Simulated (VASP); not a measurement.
# CdF₂: electron bands

CdF₂ in the cubic space group Fm3̄m, with a = 5.388 Å. The plot shows bands computed with TB-mBJ in VASP (5 × 5 × 5 k-points). Zero is the top of the valence band.

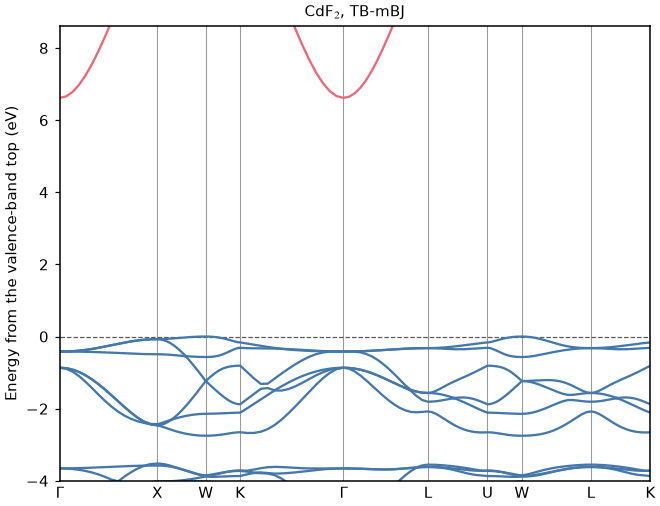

On the lines shown, the highest filled state is at W, the lowest empty one at Γ. That makes an indirect gap of 6.62 eV. Vertical transitions start at 7.03 eV, at Γ. The top valence bands (6 of them) reach down to −2.8 eV. The run leaves out spin–orbit coupling, which splits some of these bands by up to a few tenths of an eV.

The run (VASP, SCF and bands, TB-mBJ, CdF2, 3 atoms, k-mesh 5×5×5, cutoff 520 eV) took 73 s on 4 MPI ranks of AMD EPYC 7R43 (Zen 3), shared host.
